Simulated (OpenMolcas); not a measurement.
Run report: Co⁴⁺, multiconfigurational calculation

System: Co⁴⁺, among 6 point charges of −2.2 e at 1.84 Å, octahedron (Oh), whose field is part of the energies.
Method: state-averaged SS-CASPT2, IPEA shift 0.25, imaginary shift 0.1 hartree, closed shells 3s 3p correlated, active space 5 electrons in the shell 3d, basis ANO-RCC-VDZP, DKH2 scalar Hamiltonian, spin-orbit coupling by RASSI with atomic mean-field integrals (OpenMolcas).

**Summary**

- outcome: converged; degenerate states are split by up to 211 cm⁻¹
- energy of the lowest spin-free term: −1403.47302 hartree
- energy of the lowest spin-orbit level: −1403.47327 hartree
- CASPT2 correlation energy: −0.2495 hartree
- largest spread among components of a term: 210.7 cm⁻¹
- lowest reference weight: 0.959
- hardware: 1 thread of Intel Xeon (Granite Rapids), 192 GiB of memory available, shared host
- wall time: 3.6 s

**Remarks**

The components of ²T2, which symmetry makes degenerate, are split by 211 cm⁻¹ in CASPT2, and those of 8 more by over 50 cm⁻¹. This is an artefact; the levels of such states rest on averages and are uncertain by about as much. To bear in mind: point charges lack covalency, field too small at true ligand charges; small active space favours high spin, ground spin may be wrong.

**The input**
```
&GATEWAY
Coord
1

Co 0.0 0.0 0.0
Basis=ANO-RCC-VDZP
Group=XYZ
NoMove
AngMom=0.0 0.0 0.0
AMFI
XField
3 Angstrom 0
1.840000 0.000000 0.000000 -2.200000
0.000000 1.840000 0.000000 -2.200000
0.000000 0.000000 1.840000 -2.200000
&SEWARD
&RASSCF
FileOrb=start.orb
Symmetry=1
Spin=6
nActEl=5 0 0
Inactive=3 6
Ras2=5 0
CIRoot=1 1 1
SDav=1
CIMx=300
Iter=120 100
PrWF=0.3
OrbListing=Nothing
MaxOrb=0
>>> COPY $Project.JobIph JOB001
&RASSCF
FileOrb=start.orb
Symmetry=1
Spin=4
nActEl=5 0 0
Inactive=3 6
Ras2=5 0
CIRoot=24 24 1
SDav=24
CIMx=300
Iter=120 100
PrWF=0.3
OrbListing=Nothing
MaxOrb=0
>>> COPY $Project.JobIph JOB002
&RASSCF
FileOrb=start.orb
Symmetry=1
Spin=2
nActEl=5 0 0
Inactive=3 6
Ras2=5 0
CIRoot=75 75 1
SDav=75
CIMx=300
Iter=120 100
PrWF=0.3
OrbListing=Nothing
MaxOrb=0
>>> COPY $Project.JobIph JOB003
&RASSI
NrOfJobIphs=3 1 24 75
1
1 2 3 4 5 6 7 8 9 10 11 12 13 14 15 16 17 18 19 20 21 22 23 24
1 2 3 4 5 6 7 8 9 10 11 12 13 14 15 16 17 18 19 20 21 22 23 24 25 26 27
28 29 30 31 32 33 34 35 36 37 38 39 40 41 42 43 44 45 46 47 48 49 50 51
52 53 54 55 56 57 58 59 60 61 62 63 64 65 66 67 68 69 70 71 72 73 74 75
IphNames
JOB001
JOB002
JOB003
EJob
SpinOrbit
DIPRint=1.0
SOCoupling=1000.0
Subsets=2
Property=9
'ANGMOM' 1 'ANGMOM' 2 'ANGMOM' 3 'MLTPL  1' 1 'MLTPL  1' 2 'MLTPL  1' 3
'AMFI' 1 'AMFI' 2 'AMFI' 3
SOProperty=3
'ANGMOM' 1 'ANGMOM' 2 'ANGMOM' 3
>>> COPY JOB001 $Project.JobIph
&CASPT2
Multistate=1 1
Frozen=2 3
IPEA=0.25
Imaginary=0.1
MaxIter=60
WThr=0.0 0.3 0.05
PrWF=0.5
NoMix
>>> COPY JOB002 $Project.JobIph
&CASPT2
Multistate=24 1 2 3 4 5 6 7 8 9 10 11 12 13 14 15 16 17 18 19 20 21 22
23 24
NoMult
Frozen=2 3
IPEA=0.25
Imaginary=0.1
MaxIter=60
WThr=0.0 0.3 0.05
PrWF=0.5
NoMix
>>> COPY JOB003 $Project.JobIph
&CASPT2
Multistate=75 1 2 3 4 5 6 7 8 9 10 11 12 13 14 15 16 17 18 19 20 21 22
23 24 25 26 27 28 29 30 31 32 33 34 35 36 37 38 39 40 41 42 43 44 45 46
47 48 49 50 51 52 53 54 55 56 57 58 59 60 61 62 63 64 65 66 67 68 69 70
71 72 73 74 75
NoMult
Frozen=2 3
IPEA=0.25
Imaginary=0.1
MaxIter=60
WThr=0.0 0.3 0.05
PrWF=0.5
NoMix
```

The file start.orb holds starting orbitals from an earlier step. A driver script formed the levels outside the program, from RASSI's spin-orbit matrix and the CASPT2 energies (for multi-state variants, the effective Hamiltonian), averaged over the components of each term or state. The log and the time are those of the CASPT2 step.

Run as:
```bash
OMP_NUM_THREADS=1 MOLCAS_MEM=1689 MOLCAS_PROJECT=a pymolcas a.inp > a.log  # once for each step of the input, in one work folder
```

**Log (extracts)**
```
--- CASPT2 ---
Orbital specifications:
      -----------------------

      Symmetry species                           1   2
                                                ag  au
      Frozen orbitals                            2   3
      Inactive orbitals                          1   3
      Active orbitals                            5   0
      Secondary orbitals                         7  13
      Deleted orbitals                           0   0
      Number of basis functions                 15  19
Type of calculation                        SS-CASPT2
      Fock operator                              state-specific
      IPEA shift                                 0.25
      Real shift                                 0.00
      Imaginary shift                            0.10
      The input orbitals will be transformed to quasi-canonical
Reference energy:       -1403.2235633179
      E2 (Non-variational):      -0.2494085335
      Shift correction:          -0.0000473932
      E2 (Variational):          -0.2494559266
      Total energy:           -1403.4730192445
      Residual norm:              0.0000005146
      Reference weight:           0.96853
      Contributions to the CASPT2 correlation energy
      Active & Virtual Only:         -0.0456175941
      One Inactive Excited:          -0.1316279834
      Two Inactive Excited:          -0.0721629561
::    CASPT2 Root  1     Total energy:  -1403.47301924
--- CASPT2 ---
Orbital specifications:
      -----------------------

      Symmetry species                           1   2
                                                ag  au
      Frozen orbitals                            2   3
      Inactive orbitals                          1   3
      Active orbitals                            5   0
      Secondary orbitals                         7  13
      Deleted orbitals                           0   0
      Number of basis functions                 15  19
Type of calculation                        SS-CASPT2
      Fock operator                              state-specific
      IPEA shift                                 0.25
      Real shift                                 0.00
      Imaginary shift                            0.10
      The input orbitals will be transformed to quasi-canonical
Reference energy:       -1403.0367436619
      E2 (Non-variational):      -0.2599267356
      Shift correction:          -0.0000544247
      E2 (Variational):          -0.2599811603
      Total energy:           -1403.2967248222
      Residual norm:              0.0000008762
      Reference weight:           0.96653
      Contributions to the CASPT2 correlation energy
      Active & Virtual Only:         -0.0494218504
      One Inactive Excited:          -0.1370266076
      Two Inactive Excited:          -0.0734782776
Reference energy:       -1403.0367436619
      E2 (Non-variational):      -0.2599465237
      Shift correction:          -0.0000544816
      E2 (Variational):          -0.2600010053
      Total energy:           -1403.2967446671
      Residual norm:              0.0000009656
      Reference weight:           0.96652
      Contributions to the CASPT2 correlation energy
      Active & Virtual Only:         -0.0494292715
      One Inactive Excited:          -0.1370346839
      Two Inactive Excited:          -0.0734825683
::    CASPT2 Root  1     Total energy:  -1403.29672482
::    CASPT2 Root  2     Total energy:  -1403.29674467
::    CASPT2 Root  3     Total energy:  -1403.29641186
::    CASPT2 Root  4     Total energy:  -1403.29214742
::    CASPT2 Root  5     Total energy:  -1403.29216535
::    CASPT2 Root  6     Total energy:  -1403.29213154
::    CASPT2 Root  7     Total energy:  -1403.29043233
::    CASPT2 Root  8     Total energy:  -1403.29065344
::    CASPT2 Root  9     Total energy:  -1403.28957228
::    CASPT2 Root 10     Total energy:  -1403.26162408
::    CASPT2 Root 11     Total energy:  -1403.26179734
::    CASPT2 Root 12     Total energy:  -1403.26168522
::    CASPT2 Root 13     Total energy:  -1403.25713860
::    CASPT2 Root 14     Total energy:  -1403.25713386
::    CASPT2 Root 15     Total energy:  -1403.25703884
::    CASPT2 Root 16     Total energy:  -1403.25408910
::    CASPT2 Root 17     Total energy:  -1403.25408769
::    CASPT2 Root 18     Total energy:  -1403.17720542
::    CASPT2 Root 19     Total energy:  -1403.17687624
::    CASPT2 Root 20     Total energy:  -1403.17727426
::    CASPT2 Root 21     Total energy:  -1403.17101699
::    CASPT2 Root 22     Total energy:  -1403.17082527
::    CASPT2 Root 23     Total energy:  -1403.17084559
::    CASPT2 Root 24     Total energy:  -1403.17235663
--- CASPT2 ---
Orbital specifications:
      -----------------------

      Symmetry species                           1   2
                                                ag  au
      Frozen orbitals                            2   3
      Inactive orbitals                          1   3
      Active orbitals                            5   0
      Secondary orbitals                         7  13
      Deleted orbitals                           0   0
      Number of basis functions                 15  19
Type of calculation                        SS-CASPT2
      Fock operator                              state-specific
      IPEA shift                                 0.25
      Real shift                                 0.00
      Imaginary shift                            0.10
      The input orbitals will be transformed to quasi-canonical
Reference energy:       -1402.9563436416
      E2 (Non-variational):      -0.2582845031
      Shift correction:          -0.0000545798
      E2 (Variational):          -0.2583390829
      Total energy:           -1403.2146827245
      Residual norm:              0.0000001496
      Reference weight:           0.96683
      Contributions to the CASPT2 correlation energy
      Active & Virtual Only:         -0.0471664258
      One Inactive Excited:          -0.1450224166
      Two Inactive Excited:          -0.0660956607
Reference energy:       -1402.9563436416
      E2 (Non-variational):      -0.2582953873
      Shift correction:          -0.0000545864
      E2 (Variational):          -0.2583499737
      Total energy:           -1403.2146936153
      Residual norm:              0.0000001506
      Reference weight:           0.96683
      Contributions to the CASPT2 correlation energy
      Active & Virtual Only:         -0.0471695398
      One Inactive Excited:          -0.1450280923
      Two Inactive Excited:          -0.0660977553
::    CASPT2 Root  1     Total energy:  -1403.21468272
::    CASPT2 Root  2     Total energy:  -1403.21469362
::    CASPT2 Root  3     Total energy:  -1403.21483813
::    CASPT2 Root  4     Total energy:  -1403.21281970
::    CASPT2 Root  5     Total energy:  -1403.21043625
::    CASPT2 Root  6     Total energy:  -1403.21037992
::    CASPT2 Root  7     Total energy:  -1403.21040369
::    CASPT2 Root  8     Total energy:  -1403.21020686
::    CASPT2 Root  9     Total energy:  -1403.21020833
::    CASPT2 Root 10     Total energy:  -1403.21116670
::    CASPT2 Root 11     Total energy:  -1403.20812337
::    CASPT2 Root 12     Total energy:  -1403.20818383
::    CASPT2 Root 13     Total energy:  -1403.20570326
::    CASPT2 Root 14     Total energy:  -1403.19933994
::    CASPT2 Root 15     Total energy:  -1403.19934133
::    CASPT2 Root 16     Total energy:  -1403.19973129
::    CASPT2 Root 17     Total energy:  -1403.19334947
::    CASPT2 Root 18     Total energy:  -1403.19344039
::    CASPT2 Root 19     Total energy:  -1403.18439957
::    CASPT2 Root 20     Total energy:  -1403.18439087
::    CASPT2 Root 21     Total energy:  -1403.18442934
::    CASPT2 Root 22     Total energy:  -1403.17619050
::    CASPT2 Root 23     Total energy:  -1403.17482641
::    CASPT2 Root 24     Total energy:  -1403.17558908
::    CASPT2 Root 25     Total energy:  -1403.17553267
::    CASPT2 Root 26     Total energy:  -1403.15756657
::    CASPT2 Root 27     Total energy:  -1403.15756467
::    CASPT2 Root 28     Total energy:  -1403.15766813
::    CASPT2 Root 29     Total energy:  -1403.15531962
::    CASPT2 Root 30     Total energy:  -1403.15523521
```

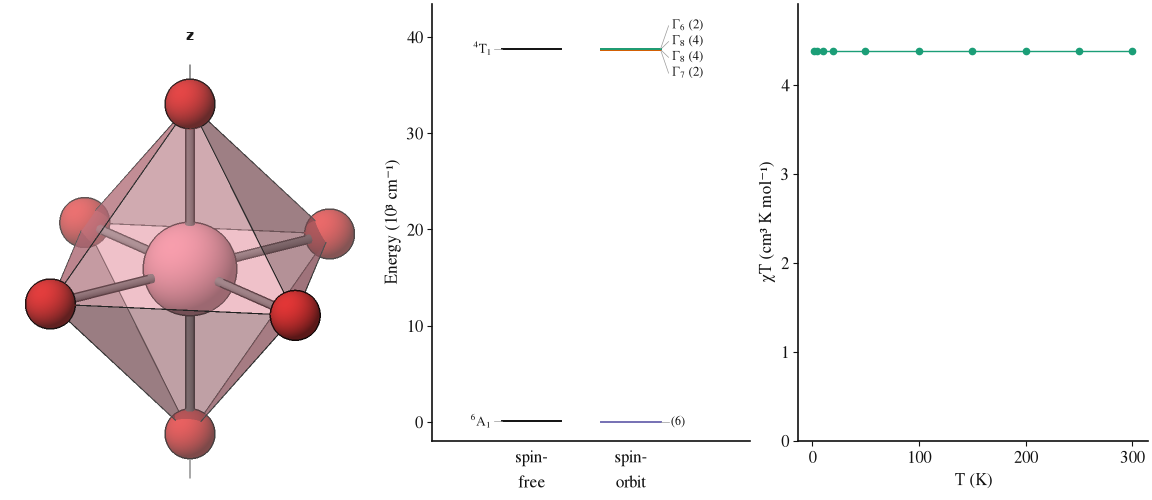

Fig. 1: Co⁴⁺ (3d⁵) among 6 point charges of −2.2 e at 1.84 Å, arranged as: octahedron (Oh), with its levels and susceptibility. Labels give the representation in O, Td, D4 or D3 as the site allows (double group for half-integer spin) where it could be assigned and, in brackets, the degeneracy; spin-free states, where drawn, share the zero of the spin-orbit levels. Powder susceptibility by Van Vleck's formula. The ground level is 6-fold degenerate, 100 % from states of spin multiplicity 6. The next level lies at 38,600 cm⁻¹ (Γ₇). The lowest spin-free state is ⁶A₁, from the free-ion S term. χT is 4.38 cm³ K mol⁻¹ at 2 K and 4.38 at 300 K, an effective moment of 5.92 μB.
